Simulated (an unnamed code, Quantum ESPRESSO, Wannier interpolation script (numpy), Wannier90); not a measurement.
# Fe: Hall response at cheaper and tighter settings

Aim: repeat the whole chain for Fe with tighter settings, and see what each step buys.

Main program and level: unnamed code; PBE, plane waves, spinors with spin–orbit coupling; Wannier interpolation.

**What experiment says.** Anomalous Hall conductivity: 1032 S/cm (counted along the magnetisation); bulk iron, as quoted in X. Wang, D. Vanderbilt, J. R. Yates and I. Souza, arXiv:0708.0858 (2007), Table II.

This is a report of a sequence of runs, with most program output left out.

**1. Set-up**

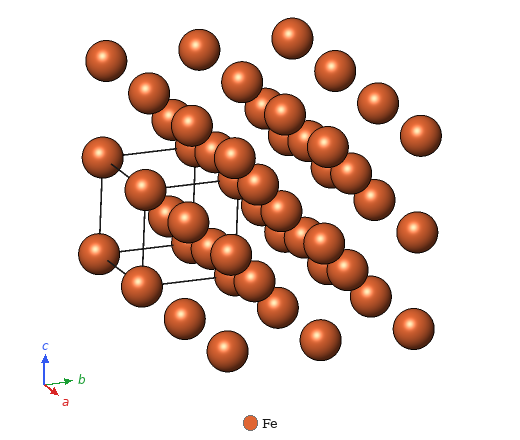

Start, viewed slightly off an axis; iron orange. 3×2×2 cells are drawn. This picture shows the conventional cell, with its axes. Some periodic images of atoms are drawn too.

The cell is taken from the Crystallography Open Database. 

**2. SCF on spinors, the unnamed code**

Without spin–orbit coupling the anomalous Hall conductivity of a collinear magnet vanishes, so the run uses two-component states. It also sets the energy scale for the windows of the Wannier step. With the coupling on, the direction of the moments lowers the symmetry and decides which components may be finite. A path through the zone is solved too, as a test for the model.

Starting order: parallel moments, majority spin along (0.00, 0.00, 1.00).

File input.yaml:

```yaml
crystal:
  lattice:
    - [-1.4201633333, 1.4201633333, 1.4201633333]
    - [1.4201633333, -1.4201633333, 1.4201633333]
    - [1.4201633333, 1.4201633333, -1.4201633333]
  atoms:
    - { symbol: Fe, position: [0.0, 0.0, 0.0], spin: 2.8, spin_axis: [0.0, 0.0, 1.0] }
kpoints:
  mp_grid: { grid: [8, 8, 8] }
  band_path:
    path:
      - [0.0, 0.0, 0.0]
      - [0.5, -0.5, 0.5]
      - [0.0, 0.0, 0.5]
      - [0.0, 0.0, 0.0]
      - [0.25, 0.25, 0.25]
      - [0.5, -0.5, 0.5]
    npoints: 15
scf:
  occupations: { method: fermi_dirac, width: 0.05 }
  n_extra_bands: 12
  max_iter: 120
hamiltonian:
  xc: pbe
  pseudopotentials: { kind: nc_fr }
magnetization:
  noncollinear: true
  spin_orbit: true
basis:
  ecutwfc: 860.0
output:
  write_bands: true
  eigenvalues: true
checkpoint:
  write: ck
```

On the command line:

```console
$ dft run input.yaml --threads 16 --pin off --max-ram 30720MiB --backend cpu --events-out ev --progress --plain --runs-dir out
```

Elapsed: 3.1 s, on 16 threads of Arm Neoverse N1, shared host; peak memory 0.53 GiB.

Numbers from this step:

```
Fermi energy  : 18.34 eV
magnetization : 2.360 μB
```

The run ends ferromagnetic, in the typed pattern.

The cutoff lies under the one recommended for these potentials, to save time; total energies need not be converged at it.

**3. The Wannier set**

The dense sums are done on a tight-binding model made from this coarse mesh. The frozen window covers the Fermi energy, where the model has to be best; the outer window reaches high to give the trial orbitals states to project on.

Trial orbitals: Fe 4s, Fe 4p and Fe 3d (18 spinor functions). The windows are counted from the Fermi energy of the run before: outer to 48.0 eV above it, frozen to 2.0 eV.

input.yaml, the sections that differ from step 2:

```yaml
kpoints:
  mp_grid: { grid: [8, 8, 8] }
checkpoint:
  read: ck
  post_process_only: true
output:
  wannier:
    kmesh: [6, 6, 6]
    projections:
      - { species: Fe, l: s, shell: 4 }
      - { species: Fe, l: p, shell: 4 }
      - { species: Fe, l: d, shell: 3 }
    seedname: w
    disentanglement: { window: [9.8, 66.34], frozen_window: [9.8, 20.34] }
# crystal, scf, hamiltonian, magnetization, basis: as in step 2
```

The job ended after 12 s (16 threads; peak memory 0.73 GiB).

The run warns that some states missed the solver's threshold; the test on the path below shows whether that reached the model.

The run wrote the overlaps, projections and energies for the next step.

**4. Interpolation on dense meshes**

The Berry curvature peaks sharply where spin–orbit coupling splits states near the Fermi energy, so the sum is repeated on finer meshes, and a temperature smooths the occupation step.

A script picks the subspace from the projections, lowers the spread by a short descent, and takes spin and orbital operators from the orthonormalised projections. Pairs of states closer than 0.02 eV are damped in the spin and orbital sums (the key broadening serves the optics alone). Meshes are rounded to multiples of the Wannier mesh, and the results are averaged over the point group, which imposes its zeros and equalities. The tops of the windows are set anew from the energies on the Wannier mesh. The key l_leaves_out drops the listed p shells from the orbital operator. Vectors are given as (σ_yz, σ_zx, σ_xy). The axis is that of the majority spin, which the programs print as a positive magnetization (up less down electrons); the magnetic moment of electrons points against their spin, so papers that count along it give the other sign.

File berry.in:

```
seed = w
model = projections
fermi_energy = 18.33700
temperature = 300
threads = 16
electrons = 8
moments = -0.000 -0.000 2.349
meshes = 48 48 48  102 102 102  156 156 156
reduce_mesh = true
outer_window = 9.8 63.51
frozen_window = 9.8 20.34
subspace_iterations = 15
spread_steps = 150
start = atomic
l_leaves_out = 2  # p shells of the metals
broadening = 0.2
plane = -0.0 -0.5 -0.5  0 1 0  0 0 1
plane_points = 61
node_window = 0.2
node_mesh = 14
tight_binding_limit = true
bands_file = bands.tsv
path = 0 0 0  0.5 -0.5 0.5  0 -0 0.5  0 0 0  0.25 0.25 0.25  0.5 -0.5 0.5
check_window = 1.5
```

On the command line:

```console
$ python berry.py berry.in
```

Elapsed: 75 s, on 16 threads; peak memory 0.42 GiB; 15 min of CPU time.

The model follows the run's bands within 1.5 eV of the Fermi energy to 17 meV r.m.s. and 68 meV at worst, inside the 50 and 400 meV that were set as limits.

On the meshes from coarse to fine the Hall conductivity along the spin axis at 300 K reads -621, -661 and -631 S/cm. The last step changes it by about 5 %.

On the meshes from coarse to fine the spin Hall component z:xy at 300 K reads 39, 43 and 41 (hbar/e) S/cm. The last step changes it by about 5 %.

T = 300 K, mesh [156, 156, 156]. The anomalous Hall conductivity, xy by shift of the Fermi energy, zero at the neutral filling:

```tsv
shift of the Fermi energy (eV)	anomalous Hall conductivity, xy (S/cm)
-1.4	362
-1.2	-800
-1.0	-1371
-0.8	261
-0.6	364
-0.4	-283
-0.2	-574
0.0	-631
0.2	-708
0.4	-418
0.6	-391
0.8	-372
1.0	-361
1.2	-381
1.4	-411
```

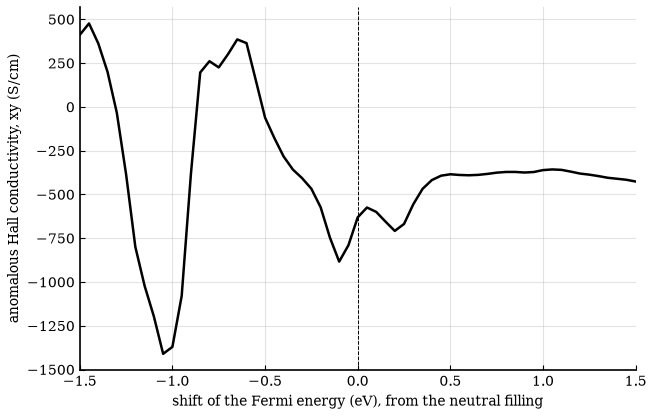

Anomalous Hall conductivity, xy against shift of the Fermi energy.

T = 300 K, mesh [156, 156, 156]. Spin Hall conductivity, z:xy against shift of the Fermi energy, zero at the neutral filling:

```tsv
shift of the Fermi energy (eV)	spin Hall conductivity, z:xy ((hbar/e) S/cm)
-1.4	-211
-1.2	-143
-1.0	616
-0.8	23
-0.6	-50.8
-0.4	94.7
-0.2	162
0.0	40.6
0.2	17.4
0.4	-81.4
0.6	-91.5
0.8	-86
1.0	-66.2
1.2	-38.5
1.4	-11.2
```

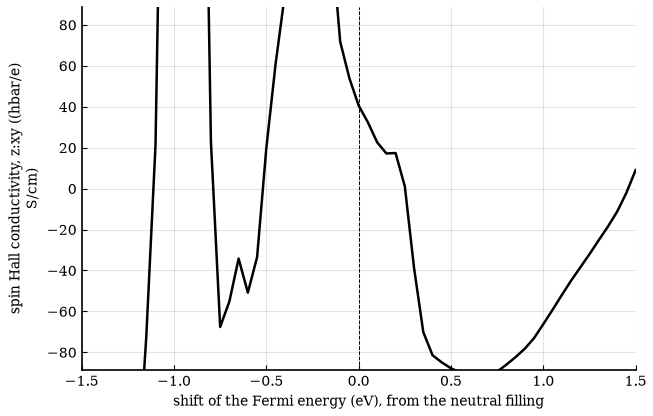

Spin Hall conductivity, z:xy against shift of the Fermi energy.

**5. The state with spin–orbit coupling, the unnamed code**

The chain is run anew with the cutoff, the self-consistent mesh, the Wannier mesh and the top of the frozen window raised together, so their effects aren't told apart.

Starting order: parallel moments, majority spin along (0.00, 0.00, 1.00).

input.yaml, the sections that differ from step 3:

```yaml
kpoints:
  mp_grid: { grid: [10, 10, 10] }
  band_path:
    path:
      - [0.0, 0.0, 0.0]
      - [0.5, -0.5, 0.5]
      - [0.0, 0.0, 0.5]
      - [0.0, 0.0, 0.0]
      - [0.25, 0.25, 0.25]
      - [0.5, -0.5, 0.5]
    npoints: 15
basis:
  ecutwfc: 980.0
output:
  write_bands: true
  eigenvalues: true
checkpoint:
  write: ck
# crystal, scf, hamiltonian, magnetization: as in step 3
```

On the command line:

```console
$ dft run input.yaml --threads 16 --pin off --max-ram 30720MiB --backend cpu --events-out ev --progress --plain --runs-dir out
```

The job ended after 6.8 s (16 threads; peak memory 0.67 GiB).

Read from the output:

```
Fermi energy  : 18.33 eV
magnetization : 2.173 μB
```

The run ends ferromagnetic, in the typed pattern.

Against the run before, the free energy moves by -972 meV an atom.

**6. The Wannier set**

The Wannier step is made anew for this run.

Trial orbitals: Fe 4s, Fe 4p and Fe 3d (18 spinor functions). The windows are counted from the Fermi energy of the run before: outer to 48.0 eV above it, frozen to 3.0 eV.

input.yaml, the sections that differ from step 5:

```yaml
kpoints:
  mp_grid: { grid: [10, 10, 10] }
checkpoint:
  read: ck
  post_process_only: true
output:
  wannier:
    kmesh: [7, 7, 7]
    projections:
      - { species: Fe, l: s, shell: 4 }
      - { species: Fe, l: p, shell: 4 }
      - { species: Fe, l: d, shell: 3 }
    seedname: w
    disentanglement: { window: [9.82, 66.33], frozen_window: [9.82, 21.33] }
# crystal, scf, hamiltonian, magnetization, basis: as in step 5
```

The job ended after 20 s (16 threads; peak memory 1.1 GiB; 2.8 min of CPU time).

The run warns that some states missed the solver's threshold; the test on the path below shows whether that reached the model.

The run wrote the overlaps, projections and energies for the next step.

**7. Interpolation on dense meshes**

The script again builds its own model from the overlaps and sums it.

File berry.in:

```
seed = w
model = projections
fermi_energy = 18.33123
temperature = 300
threads = 16
electrons = 8
moments = 0.000 0.000 2.168
meshes = 49 49 49  105 105 105  154 154 154
reduce_mesh = true
outer_window = 9.82 64.55
frozen_window = 9.82 21.33
subspace_iterations = 15
spread_steps = 150
start = atomic
l_leaves_out = 2  # p shells of the metals
broadening = 0.1
plane = -0.5 -0.5 -0.0  1 0 0  0 1 0
plane_points = 61
node_window = 0.2
node_mesh = 14
tight_binding_limit = true
bands_file = bands.tsv
path = 0 0 0  0.5 -0.5 0.5  0 -0 0.5  0 0 0  0.25 0.25 0.25  0.5 -0.5 0.5
check_window = 1.5
```

On the command line:

```console
$ python berry.py berry.in
```

The job ended after 83 s (16 threads; peak memory 0.63 GiB; 15 min of CPU time).

The model follows the run's bands within 1.5 eV of the Fermi energy to 6.1 meV r.m.s. and 25 meV at worst, inside the 50 and 400 meV that were set as limits.

On the meshes from coarse to fine the Hall conductivity along the spin axis at 300 K reads -772, -757 and -744 S/cm. The last step changes it by about 2 %, in the same direction as the step before and not much less, so it is still drifting.

On the meshes from coarse to fine the spin Hall component z:xy at 300 K reads 122, 119 and 114 (hbar/e) S/cm. The last step changes it by about 4 %, in the same direction as the step before and not much less, so it is still drifting.

**8. Self-consistent run, the unnamed code**

Starting order: parallel moments, majority spin along (0.00, 0.00, 1.00).

input.yaml, the sections that differ from step 6:

```yaml
kpoints:
  mp_grid: { grid: [13, 13, 13] }
  band_path:
    path:
      - [0.0, 0.0, 0.0]
      - [0.5, -0.5, 0.5]
      - [0.0, 0.0, 0.5]
      - [0.0, 0.0, 0.0]
      - [0.25, 0.25, 0.25]
      - [0.5, -0.5, 0.5]
    npoints: 15
basis:
  ecutwfc: 1220.0
output:
  write_bands: true
  eigenvalues: true
checkpoint:
  write: ck
# crystal, scf, hamiltonian, magnetization: as in step 6
```

On the command line:

```console
$ dft run input.yaml --threads 16 --pin off --max-ram 30720MiB --backend cpu --events-out ev --progress --plain --runs-dir out
```

Elapsed: 14 s, on 16 threads; peak memory 0.9 GiB; 3.3 min of CPU time.

This step gave:

```yaml
fermi_energy: 18.35 eV
magnetization: 2.257 μB
```

The run ends ferromagnetic, in the typed pattern.

Against the run before, the free energy moves by -172 meV an atom.

**9. Overlaps and projections**

Trial orbitals: Fe 4s, Fe 4p and Fe 3d (18 spinor functions). The windows are counted from the Fermi energy of the run before: outer to 48.0 eV above it, frozen to 4.0 eV.

input.yaml, the sections that differ from step 8:

```yaml
kpoints:
  mp_grid: { grid: [13, 13, 13] }
checkpoint:
  read: ck
  post_process_only: true
output:
  wannier:
    kmesh: [8, 8, 8]
    projections:
      - { species: Fe, l: s, shell: 4 }
      - { species: Fe, l: p, shell: 4 }
      - { species: Fe, l: d, shell: 3 }
    seedname: w
    disentanglement:
      window: [9.81, 66.35]
      frozen_window: [9.81, 22.35]
      conv_tol: 1.0e-07
      mix: 0.5
    minimise: true
    conv_tol: 1.0e-05
    max_iter: 1500
    write_tb: true
    ahc: { kmesh: [24, 24, 24], sigma_tolerance_s_per_cm: 25.0 }
# crystal, scf, hamiltonian, magnetization, basis: as in step 8
```

Elapsed: 51 s, on 16 threads; peak memory 1.9 GiB; 8.4 min of CPU time.

Numbers from this step:

```yaml
gauge_invariant_spread: 10.59 Å²
total_spread: 13.10 Å²
line_searches_of_the_spread: 34
subspace_iterations: 90
mean_miss_of_frozen_states_between_mesh_points: 0.003151 eV
```

The run warns that some states missed the solver's threshold; the test on the path below shows whether that reached the model.

**10. Sums over the zone**

File berry.in:

```
seed = w
model = projections
fermi_energy = 18.34920
temperature = 300
threads = 16
electrons = 8
moments = 0.000 -0.000 2.247
meshes = 48 48 48  104 104 104  160 160 160
reduce_mesh = true
outer_window = 9.81 65.08
frozen_window = 9.81 22.35
subspace_iterations = 15
spread_steps = 150
start = atomic
l_leaves_out = 2  # p shells of the metals
broadening = 0.05
plane = -0.5 -0.5 -0.0  1 0 0  0 1 0
plane_points = 61
node_window = 0.2
node_mesh = 14
tight_binding_limit = true
bands_file = bands.tsv
path = 0 0 0  0.5 -0.5 0.5  0 -0 0.5  0 0 0  0.25 0.25 0.25  0.5 -0.5 0.5
check_window = 1.5
```

On the command line:

```console
$ python berry.py berry.in
```

Run time: 1.7 min. Hardware: 16 threads; peak memory 0.92 GiB; 17 min of CPU time.

The model follows the run's bands within 1.5 eV of the Fermi energy to 2.5 meV r.m.s. and 16 meV at worst, inside the 50 and 400 meV that were set as limits.

On the meshes from coarse to fine the Hall conductivity along the spin axis at 300 K reads -736, -746 and -752 S/cm. The last step changes it by under 1 %, so at the Fermi energy the sum has settled for this model.

On the meshes from coarse to fine the spin Hall component z:xy at 300 K reads 108, 116 and 107 (hbar/e) S/cm. The last step changes it by about 8 %.

**11. Trends**

```tsv
run	Hall conductivity along the spin axis (S/cm)	spin Hall conductivity ((hbar/e) S/cm)	miss along the path near the Fermi energy, r.m.s. (eV)	core-minutes
860 eV, SCF 8×8×8, Wannier 6×6×6	-631	41	0.0171	24
980 eV, SCF 10×10×10, Wannier 7×7×7	-744	114	0.00613	29
1220 eV, SCF 13×13×13, Wannier 8×8×8	-752	107	0.00252	45
```

The runs together. The anomalous Hall conductivity by shift of the Fermi energy, zero at the neutral filling:

```tsv
shift of the Fermi energy (eV)	860 eV, SCF 8×8×8, Wannier 6×6×6 (S/cm)	980 eV, SCF 10×10×10, Wannier 7×7×7 (S/cm)	1220 eV, SCF 13×13×13, Wannier 8×8×8 (S/cm)
-1.4	362	87.2	228
-1.2	-800	-1065	-1081
-1.0	-1371	-1430	-1392
-0.8	261	422	460
-0.6	364	120	233
-0.4	-283	-331	-263
-0.2	-574	-683	-722
0.0	-631	-744	-752
0.2	-708	-625	-642
0.4	-418	-465	-443
0.6	-391	-401	-397
0.8	-372	-381	-376
1.0	-361	-367	-361
1.2	-381	-380	-374
1.4	-411	-407	-398
```

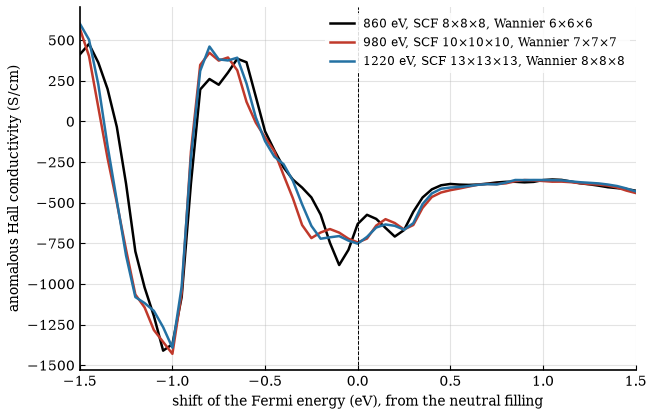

Anomalous Hall conductivity against shift of the Fermi energy.

**12. Outcome**

```json
{
 "Hall conductivity along the spin axis, 860 eV, SCF 8×8×8, Wannier 6×6×6": "-631 S/cm",
 "Hall conductivity along the spin axis, 980 eV, SCF 10×10×10, Wannier 7×7×7": "-744 S/cm",
 "Hall conductivity along the spin axis, 1220 eV, SCF 13×13×13, Wannier 8×8×8": "-752 S/cm"
}
```

What this shows: From the first to the last of the runs compared the Hall conductivity along the spin axis goes from -631 to -752 S/cm, at 1.9 times the cost; the last two runs agree within 2 %. In doubt for 860 eV, SCF 8×8×8, Wannier 6×6×6: the spin Hall value (on the coarsest mesh the averaging over the point group removed a part that isn't small against it). In doubt for 980 eV, SCF 10×10×10, Wannier 7×7×7: the spin Hall value (on the coarsest mesh the averaging over the point group removed a part that isn't small against it). In doubt for 1220 eV, SCF 13×13×13, Wannier 8×8×8: the spin Hall value (on the coarsest mesh the averaging over the point group removed a part that isn't small against it). The spin Hall value goes 41? → 114? → 107? (? marks a value in doubt). Some of the Wannier steps also ran the program's own minimisation, which adds to their cost and isn't used in the sums. Even the last cutoff lies under the one recommended for the potentials. The net moment goes 2.36 → 2.17 → 2.26 μB, and the miss along the path 17 → 6.1 → 2.5 meV. Only the intrinsic part is computed; wherever there are carriers, scattering adds side-jump and skew parts of either sign. The typed magnetic state was kept.

Computed beside measured (counted along the magnetisation):

```tsv
run	computed (S/cm)	measured	ratio
860 eV, SCF 8×8×8, Wannier 6×6×6	631	1032	0.61
980 eV, SCF 10×10×10, Wannier 7×7×7	744	1032	0.72
1220 eV, SCF 13×13×13, Wannier 8×8×8	752	1032	0.73
```

**Verdict.** The last run gives 0.73 of the measured value, the right size but not more. The cited paper computes 753 S/cm itself, close to the value here, so the miss is not peculiar to this run. The direction of the moments in the measurement isn't matched here. Measured values hold side-jump and skew-scattering parts, disorder and temperature, and differ between samples; the intrinsic part is sensitive to where the functional puts states near the Fermi energy.

[Logs and program files are shortened in this print: banners, set-up blocks, solver, clock and traceback lines can be left out without a mark of their own.]

[Logs are printed without paths, hosts, clocks, repeated set-up lines and the standing remarks that a program may print on its own settings, such as how far it seeks lower states.]

[Hosts, paths, dates, database ids (printed as entryN), source tags and the programs' standing remarks are cut or masked in the printed files.]

[Where a cell is said to come from a database of computed structures, the database is the Materials Project.]

[Lattice constants of own cells that a recipe calls measured were typed without a cited source.]

[This study's Quantum ESPRESSO runs used version 7.5.]
